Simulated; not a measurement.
**Run report: Ge₃₁Se, geometry relaxation (part 1 of 2)**

- system: Ge₃₁Se (defect cell, 32 atoms in the cell)
- method: DFT PBE, scalar-relativistic, plane waves, PAW, no spin polarisation

The structure derives from an entry of the Crystallography Open Database.

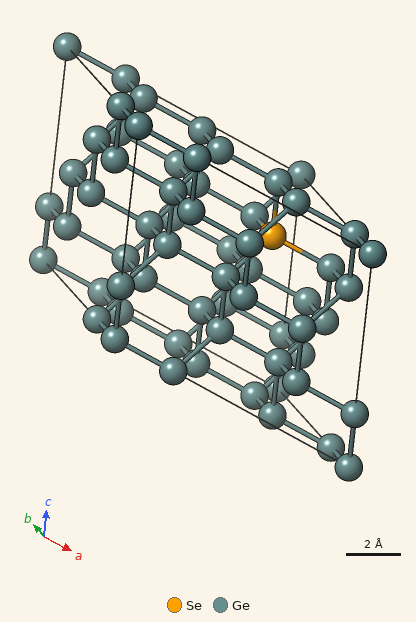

The input geometry (ball-and-stick view of the cell of the calculation, seen slightly off an axis). An atom can appear more than once, as a periodic image.

**The input**
```yaml
crystal:
  lattice:
    - [-5.7610728601, -5.7610728601, 5.7610728601]
    - [5.7610728601, 5.7610728601, 5.7610728601]
    - [-5.7610728601, 5.7610728601, -5.7610728601]
  atoms:
    - { symbol: Se, position: [0.75, 0.5, 0.75] }
    - { symbol: Ge, position: [0.0, 0.5, 0.5] }
    - { symbol: Ge, position: [0.75, 0.75, 0.5] }
    - { symbol: Ge, position: [0.25, 0.5, 0.25] }
    - { symbol: Ge, position: [0.0, 0.75, 0.25] }
    - { symbol: Ge, position: [0.75, 0.0, 0.25] }
    - { symbol: Ge, position: [0.5, 0.5, 0.0] }
    - { symbol: Ge, position: [0.25, 0.75, 0.0] }
    - { symbol: Ge, position: [0.0, 0.0, 0.0] }
    - { symbol: Ge, position: [0.75, 0.25, 0.0] }
    - { symbol: Ge, position: [0.5, 0.75, 0.75] }
    - { symbol: Ge, position: [0.25, 0.0, 0.75] }
    - { symbol: Ge, position: [0.0, 0.25, 0.75] }
    - { symbol: Ge, position: [0.5, 0.0, 0.5] }
    - { symbol: Ge, position: [0.25, 0.25, 0.5] }
    - { symbol: Ge, position: [0.5, 0.25, 0.25] }
    - { symbol: Ge, position: [0.0, 0.25, 0.0] }
    - { symbol: Ge, position: [0.25, 0.25, 0.75] }
    - { symbol: Ge, position: [0.0, 0.5, 0.75] }
    - { symbol: Ge, position: [0.5, 0.25, 0.5] }
    - { symbol: Ge, position: [0.25, 0.5, 0.5] }
    - { symbol: Ge, position: [0.0, 0.75, 0.5] }
    - { symbol: Ge, position: [0.75, 0.25, 0.25] }
    - { symbol: Ge, position: [0.5, 0.5, 0.25] }
    - { symbol: Ge, position: [0.25, 0.75, 0.25] }
    - { symbol: Ge, position: [0.0, 0.0, 0.25] }
    - { symbol: Ge, position: [0.75, 0.5, 0.0] }
    - { symbol: Ge, position: [0.5, 0.75, 0.0] }
    - { symbol: Ge, position: [0.25, 0.0, 0.0] }
    - { symbol: Ge, position: [0.75, 0.75, 0.75] }
    - { symbol: Ge, position: [0.5, 0.0, 0.75] }
    - { symbol: Ge, position: [0.75, 0.0, 0.5] }
basis:
  ecutwfc: 420
  xc_grid: 2
kpoints:
  mp_grid: { grid: [3, 3, 3], shift: [0.0, 0.0, 0.0] }
hamiltonian:
  xc: pbe
scf:
  occupations: { method: gaussian, width: 0.1 }
output:
  forces: true
  stress: false
  eigenvalues: true
relax:
  adjacent_minimum: "off"
  f_tol: 0.025
  max_steps: 60
```

Launch command:
```bash
dft run input.yaml --threads 8 --pin off --max-ram 22528MiB --backend cpu --events-out ev --progress --plain --runs-dir out
```

**Output**
```
Engine: dft, x86_64-unknown-linux-gnu
Pseudopotentials: kind: paw
Pseudopotential: Se, paw, valence charge 16, recommended cutoff 420 eV (normal), Se.paw
Pseudopotential: Ge, paw, valence charge 14, recommended cutoff 420 eV (normal), Ge.paw
Functional definition: PBE
  parameter kappa = 0.804
  parameter beta = 0.06672455060314922
  exchange = pbe_x(kappa = kappa, mu = beta*pi^2/3)
  correlation = pbe_c(beta = beta)
Crystal: 32 atoms, lattice volume = 764.839 Å³
Basis set: ecut = 420 eV, 14915 PW (Γ), exchange–correlation on 144×144×144 points (8 copies of the dense FFT grid, shifted against one another)
Bands: 270, of which v1, the nominal top of the filled ones, is band 225 counted from 1 (224 counted from 0)
Symmetry: 24 space group operations
Space group: I-43m (ITA 217), of the structure as read, at distance tolerance 9.1e-5 Å
k-points: 4 of 27 (time reversal used)
Non-local potential: Se, projectors of the file, l = 0: 2, l = 1: 2, l = 2: 3, l = 3: 1
Non-local potential: Ge, projectors of the file, l = 0: 2, l = 1: 2, l = 2: 3, l = 3: 1
PAW form: soft (Blöchl's): semilocal exchange-correlation on the pseudo side does not see the compensation charge
PAW one-centre angular grid: Se, 590 points (default); XC on 64 Gauss nodes
PAW one-centre angular grid: Ge, 590 points (default); XC on 64 Gauss nodes
Initial density: superposition of atomic densities (neutral atoms: chi_scale 0, normalization atom), corrected by the library's trained network
Initial wavefunctions: pseudopotential atomic-orbital guess
Functional: x = pbe(κ = 0.804, μ = 0.2195149727645171), c = pbe(β = 0.06672455060314922)
SCF iter   1: F=—  HF=-138612.222546 eV  |F-HF|=—  |Δ(HF+E_count)|=         —  Δρ=2.36e-3  dr2=1.08e-1  ethr=1.77e-3  ⟨swp⟩=5.8  Hψ=3761  notcnv=0
preconditioner: auto → LDOS  [metal: Δε(μ)=0.077 eV  Ē_g=22.044 eV  σ=0.100 eV  W_gap=0.40  n_scr=200 (ndim 8)  ℏωp=28.2 eV  f_vac=0.087  D(μ)=6.52/eV (n_scr^D=18)  β→1.0]
SCF iter   2: F=—  HF=-138612.204917 eV  |F-HF|=—  |Δ(HF+E_count)|=   1.76e-2  Δρ=1.39e-3  dr2=1.53e-2  ethr=2.40e-5  ⟨swp⟩=2.0  Hψ=2039  notcnv=0  defer=21
SCF iter   3: F=—  HF=-138612.200064 eV  |F-HF|=—  |Δ(HF+E_count)|=   4.85e-3  Δρ=7.05e-4  dr2=4.48e-3  ethr=3.40e-6  ⟨swp⟩=2.0  Hψ=1821  notcnv=0  defer=21
SCF iter   4: F=—  HF=-138612.197203 eV  |F-HF|=—  |Δ(HF+E_count)|=   2.86e-3  Δρ=2.96e-4  dr2=9.82e-4  ethr=9.96e-7  ⟨swp⟩=2.0  Hψ=1736  notcnv=0  defer=21
SCF iter   5: F=—  HF=-138612.196724 eV  |F-HF|=—  |Δ(HF+E_count)|=   4.79e-4  Δρ=9.44e-5  dr2=7.97e-5  ethr=2.18e-7  ⟨swp⟩=2.0  Hψ=1737  notcnv=0  defer=21
SCF iter   6: F=-138612.196672 eV  HF=-138612.196676 eV  |F-HF|=3.16e-6  |Δ(HF+E_count)|=   4.84e-5  Δρ=2.21e-5  dr2=3.18e-6  ethr=3.47e-9  ⟨swp⟩=10.2  Hψ=5234  notcnv=0
SCF 1 converged in 6 iterations: F = -138612.196672 eV  dr2 = 3.18e-6
  greatest PAW one-centre occupation: 1.000 electrons in one spin orbital (limit 2), on the Se atom at site 0 (counted from 0), in its partial waves of l = 2
relax step   1: F+E_penalty+E_count = -138612.19667239 eV  Δ(F+E_penalty+E_count) = +0.000e0 eV  max|allowed force component| = 6.581e-1 eV/Å  Δτ_max = 0.0000 Å  (6 SCF iters, dr2 threshold 1.56e-5 eV, accepted)
Initial density: handed on by an earlier stage of this run
Initial wavefunctions: those handed on with the density
iter 1 solved again at ethr=2.24e-5 eV; its pass at ethr=3.10e-3 eV (dr2=1.01e-1 eV) is discarded
SCF iter   1: F=—  HF=-138612.534948 eV  |F-HF|=—  |Δ(HF+E_count)|=         —  Δρ=4.17e-3  dr2=1.10e-1  ethr=2.24e-5  ⟨swp⟩=1.5  Hψ=3172  notcnv=0  defer=137
preconditioner: auto → LDOS  [insulator: Δε(μ)=0.108 eV  Ē_g=22.057 eV  σ=0.100 eV  W_gap=0.55  n_scr=200 (ndim 8)  ℏωp=28.2 eV  f_vac=0.076  D(μ)=5.61/eV (n_scr^D=18)  ε∞_Penn≈2.6  β→1.0]
SCF iter   2: F=—  HF=-138612.521475 eV  |F-HF|=—  |Δ(HF+E_count)|=   1.35e-2  Δρ=1.04e-3  dr2=2.31e-2  ethr=2.24e-5  ⟨swp⟩=2.0  Hψ=1860  notcnv=0  defer=137
SCF iter   3: F=—  HF=-138612.519135 eV  |F-HF|=—  |Δ(HF+E_count)|=   2.34e-3  Δρ=6.51e-4  dr2=9.18e-3  ethr=5.14e-6  ⟨swp⟩=2.0  Hψ=1989  notcnv=0  defer=137
SCF iter   4: F=—  HF=-138612.516676 eV  |F-HF|=—  |Δ(HF+E_count)|=   2.46e-3  Δρ=2.37e-4  dr2=8.19e-4  ethr=2.04e-6  ⟨swp⟩=2.0  Hψ=1179  notcnv=0  defer=137
SCF iter   5: F=—  HF=-138612.516460 eV  |F-HF|=—  |Δ(HF+E_count)|=   2.15e-4  Δρ=6.94e-5  dr2=6.88e-5  ethr=1.82e-7  ⟨swp⟩=2.0  Hψ=1839  notcnv=0  defer=137
SCF iter   6: F=-138612.516438 eV  HF=-138612.516440 eV  |F-HF|=1.43e-6  |Δ(HF+E_count)|=   2.08e-5  Δρ=1.39e-5  dr2=2.96e-6  ethr=6.02e-9  ⟨swp⟩=10.0  Hψ=4633  notcnv=0
SCF 2 converged in 6 iterations: F = -138612.516438 eV  dr2 = 2.96e-6
relax step   2: F+E_penalty+E_count = -138612.51643820 eV  Δ(F+E_penalty+E_count) = -3.198e-1 eV  max|allowed force component| = 6.284e-2 eV/Å  Δτ_max = 0.1393 Å  (6 SCF iters, dr2 threshold 2.71e-5 eV, accepted)
SCF iter   1: F=—  HF=-138612.522838 eV  |F-HF|=—  |Δ(HF+E_count)|=         —  Δρ=4.05e-4  dr2=9.31e-4  ethr=1.82e-6  ⟨swp⟩=2.5  Hψ=1580  notcnv=0  defer=138
preconditioner: auto → LDOS  [insulator: Δε(μ)=0.107 eV  Ē_g=22.061 eV  σ=0.100 eV  W_gap=0.55  n_scr=200 (ndim 8)  ℏωp=28.2 eV  f_vac=0.077  D(μ)=5.69/eV (n_scr^D=18)  ε∞_Penn≈2.6  β→1.0]
SCF iter   2: F=—  HF=-138612.522874 eV  |F-HF|=—  |Δ(HF+E_count)|=   3.62e-5  Δρ=1.41e-4  dr2=3.29e-4  ethr=2.07e-7  ⟨swp⟩=2.0  Hψ=2126  notcnv=0  defer=138
SCF iter   3: F=—  HF=-138612.522768 eV  |F-HF|=—  |Δ(HF+E_count)|=   1.07e-4  Δρ=4.33e-5  dr2=3.57e-5  ethr=7.32e-8  ⟨swp⟩=2.0  Hψ=1831  notcnv=0  defer=138
SCF iter   4: F=—  HF=-138612.522591 eV  |F-HF|=—  |Δ(HF+E_count)|=   1.77e-4  Δρ=1.21e-5  dr2=2.33e-6  ethr=7.94e-9  ⟨swp⟩=3.0  Hψ=2032  notcnv=0  defer=138
SCF iter   5: F=—  HF=-138612.522590 eV  |F-HF|=—  |Δ(HF+E_count)|=   4.49e-7  Δρ=3.88e-6  dr2=1.80e-7  ethr=5.19e-10  ⟨swp⟩=2.0  Hψ=1825  notcnv=0  defer=138
SCF iter   6: F=-138612.522590 eV  HF=-138612.522590 eV  |F-HF|=1.60e-9  |Δ(HF+E_count)|=  6.40e-10  Δρ=9.50e-7  dr2=1.03e-8  ethr=2.22e-11  ⟨swp⟩=8.8  Hψ=4142  notcnv=0
SCF 3 converged in 6 iterations: F = -138612.522590 eV  dr2 = 1.03e-8
relax step   3: F+E_penalty+E_count = -138612.52259028 eV  Δ(F+E_penalty+E_count) = -6.152e-3 eV  max|allowed force component| = 1.897e-2 eV/Å  Δτ_max = 0.0073 Å  (6 SCF iters, accepted)
```

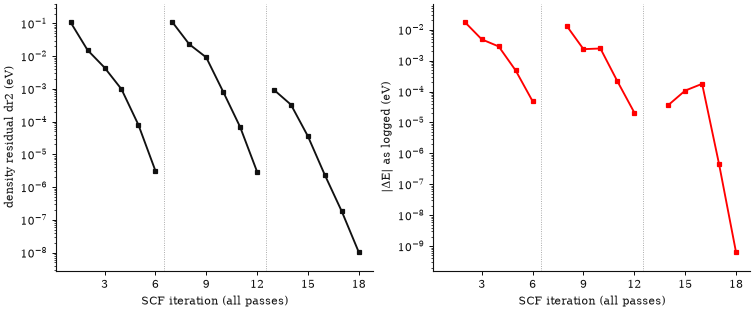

Convergence of the self-consistent field: density residual dr2 and size of the energy change against the SCF iteration. The dotted lines part the SCF passes of the relaxation: geometry steps, rejected trials and re-solves on a re-selected basis. The passes take 6, 6 and 6 iterations.

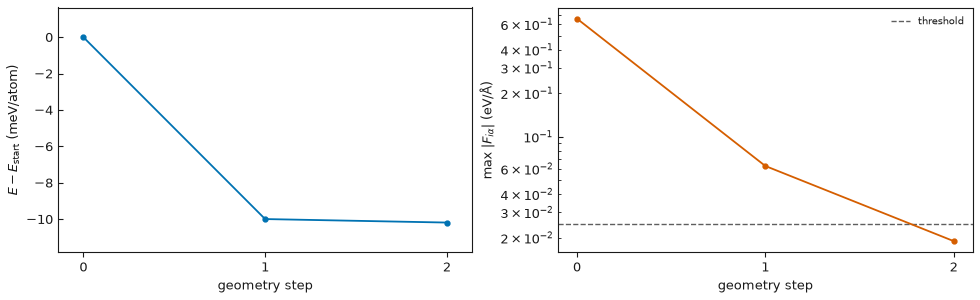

Progress of the relaxation, step by step (the first geometry is step 0 here and step 1 in the log).

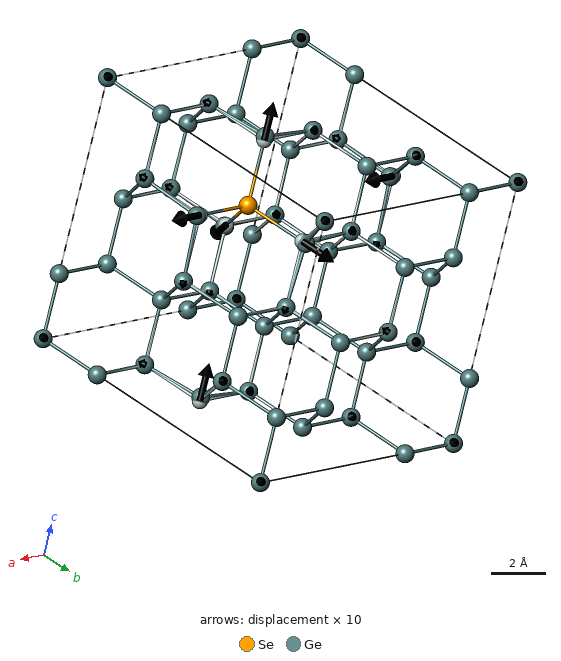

Start (faint) and end (solid) with the displacements as black arrows, magnified 10 times (ball-and-stick view of the cell of the calculation, seen at an oblique angle). The energy falls by 10.2 meV per atom in 2 geometry steps. The largest force component goes from 0.66 to 0.019 eV/Å. The largest moves, 0.15 Å, are those of Ge19, Ge20, Ge27 and Ge30. Se stays in place. The lattice vectors keep their values. Among the contacts that change: Se1–Ge19 2.495 → 2.641 Å, Ge10–Ge27 2.495 → 2.482 Å, Ge10–Ge17 2.495 → 2.487 Å. Among the angles that change: Ge20–Ge14–Ge25 109.5° → 105.6°, Se1–Ge20–Ge14 109.5° → 106.2°, Ge14–Ge20–Ge15 109.5° → 112.5°. (Atoms are counted from 1 in the order of the input.)

```
SCF converged after 6 iterations
Free energy (F): -138612.522590 eV
Harris-Foulkes:  -138612.522590 eV  (|F-HF|=1.60e-9)
Internal energy: -138612.493866 eV  (E = F + TS)
E sigma→0 (E₀):  -138612.508228 eV
Entropy (-TS):   -0.028724 eV (-0.898 meV/atom)
Fermi energy:    8.410413 eV
--- Per-component energies (eV) ---
  E_band       = -5276.268302
  E_kinetic    = 3556.774676
  E_local      = -80276.796099  (includes V_loc(G=0)·N_el)
  E_nonlocal   = 12364.680306
  E_hartree    = 35313.846555
  E_xc         = -2439.977585
  E_vxc        = -2091.136360  (∫ρ·V_xc dr)
  E_paw        = -64513.789222  (= ΣΔE_a)
  E_vpaw       = -9457.487771  (= ΣTr[D̂ρ^β])
  E_aug_tail   = 0.010849  (compensation charges beyond the density's cutoff)
  E_ewald      = -42617.243346
  E_smearing   = -0.028724  (= −TS)
  E_closure    = 0.000000  (closes the sum)
  Σ components = -138612.522590   (vs F -138612.522590, Δ=0.00e0)
--- Forces (eV/Å), atoms counted from 1 ---
  atom   1  Se    -0.00000000     0.00000000     0.00000000
  atom   2  Ge    -0.01896955     0.01234134    -0.01234134
  atom   3  Ge    -0.01234134     0.01896955    -0.01234134
  atom   4  Ge    -0.00000000     0.00000000    -0.00000000
  atom   5  Ge     0.01234134    -0.01234134    -0.01896955
  atom   6  Ge    -0.00000000    -0.00000000     0.00000000
  atom   7  Ge    -0.01896955    -0.01234134     0.01234134
  atom   8  Ge     0.01234134    -0.01896955    -0.01234134
  atom   9  Ge     0.01896955    -0.01234134    -0.01234134
  atom  10  Ge     0.01234134     0.01896955     0.01234134
  atom  11  Ge    -0.01234134    -0.01234134     0.01896955
  atom  12  Ge    -0.00000000    -0.00000000     0.00000000
  atom  13  Ge     0.01234134     0.01234134     0.01896955
  atom  14  Ge     0.01896955     0.01234134     0.01234134
  atom  15  Ge    -0.01234134    -0.01896955     0.01234134
  atom  16  Ge    -0.01234134     0.01234134    -0.01896955
  atom  17  Ge    -0.00970285     0.00419512     0.00419512
  atom  18  Ge    -0.00419512    -0.00419512    -0.00970285
  atom  19  Ge    -0.00755446    -0.00755446     0.00755446
  atom  20  Ge     0.00755446    -0.00755446    -0.00755446
  atom  21  Ge     0.00970285    -0.00419512     0.00419512
  atom  22  Ge    -0.00419512     0.00419512     0.00970285
  atom  23  Ge    -0.00419512    -0.00970285    -0.00419512
  atom  24  Ge     0.00970285     0.00419512    -0.00419512
  atom  25  Ge    -0.00970285    -0.00419512    -0.00419512
  atom  26  Ge     0.00419512     0.00970285    -0.00419512
  atom  27  Ge    -0.00755446     0.00755446    -0.00755446
  atom  28  Ge    -0.00419512     0.00970285     0.00419512
  atom  29  Ge     0.00419512    -0.00419512     0.00970285
  atom  30  Ge     0.00755446     0.00755446     0.00755446
  atom  31  Ge     0.00419512     0.00419512    -0.00970285
  atom  32  Ge     0.00419512    -0.00970285     0.00419512
  max |Σ_I F_I| component: 3.30e-17 eV/Å
--- Band table (eV) ---
  k-point 0: bands = ["-40.7080", "-40.7080", "-40.7080", "-40.7064", "-40.7064", "-16.9367", "-16.9351", "-16.9351", "-16.9351", "-16.9283", ... 60 levels left out ..., "-16.7304", "-16.7304", "-16.7243", "-16.7243", "-16.7243", "-16.7149", "-16.7149", "-16.7149", "-16.6981", "-16.6938", "-16.6938", "-16.6935", "-16.6935", "-16.6935", "-16.6931", "-16.6858", "-16.6825", "-16.6825", "-16.6825", "-16.6794", "-16.6693", "-16.6693", "-16.6693", "-16.6647", "-16.6647", "-16.6502", "-16.6502", "-16.6502", "-16.6498",
      "-16.6498", "-16.6498", "-16.6321", "-16.6321", "-16.6321", "-16.6290", "-16.6290", "-16.6290", "-16.6276", "-16.6276", "-16.6276", "-16.6271", "-16.6271", "-16.6239", "-16.6239", "-16.6232", "-16.6186", "-16.6186", "-16.6186", "-16.6136", "-16.6136", "-16.6136", "-16.6058", "-16.6058", "-16.6058", "-16.6041", "-16.6021", "-16.6021", "-16.5874", "-16.5874", "-16.5874", "-16.5694", "-16.5694", "-16.5648", "-16.5648", "-16.5648", "-16.5635", "-16.5506", "-16.5506", "-16.5506",
      "-16.5450", "-16.5450", "-16.5450", "-16.5441", "-16.5441", "-16.5367", "-16.5367", "-16.5367", "-16.5299", "-16.5254", "-16.5254", "-16.5205", "-16.5007", "-16.5007", "-16.5007", "-16.4991", "-16.4991", "-16.4991", "-16.4989", "-16.4989", "-16.4989", "-6.1638", "-4.3203", "-2.7676", "-2.7676", "-2.7676", "-2.7196", "-2.7196", "-2.7196", "-2.6952", "-2.6952", "-2.6952", "-2.6632", "-2.6632", "-1.4082", "-0.8155", "-0.8155", "-0.8155", "-0.8133", "-0.8133",
      "0.5170", "1.3883", "1.3883", "1.3883", "1.4678", "1.4678", "1.4678", "1.4771", "1.4771", "1.4771", "1.4950", "1.4950", "3.7213", "3.7213", "3.7213", "4.1882", "4.2196", "4.2196", "4.2683", "4.2683", "4.2683", "4.2765", "4.2765", "4.2765", "4.8379", "4.8379", "4.8379", "5.0103", "5.0103", "5.0103", "6.0525", "6.0525", "6.0525", "6.3945", "6.3945", "6.3945", "6.4688", "6.5165", "6.5165", "6.5186",
      "6.5186", "6.5186", "7.1940", "7.7449", "7.7449", "7.7449", "8.1642", "8.6331", "8.6331", "8.6331", "8.7925", "8.7925", "9.2704", "9.4210", "9.4210", "9.4210", "9.6809", "9.6809", "9.6809", "9.7557", "9.7557", "9.7557", "9.8364", "9.8364", "10.3006", "10.3006", "10.3006", "11.6785", "11.6785", "11.6785", "12.4743", "12.5255", "12.5255", "12.5887", "12.5887", "12.5887", "12.6006", "12.6290", "12.6290", "12.6290",
      "12.7544", "12.7544", "12.7544", "12.7998", "12.7998", "12.7998", "12.8106", "12.8106", "12.8765", "12.8765", "12.8765"]
```

Time and hardware: the PBE relaxation behind this (32 atoms in its input) took 24 s of wall time on 8 threads of Intel Xeon 6975P-C (Granite Rapids), with a peak memory of 3.7 GiB. The host was shared, so the time is rough. The program was a development build.
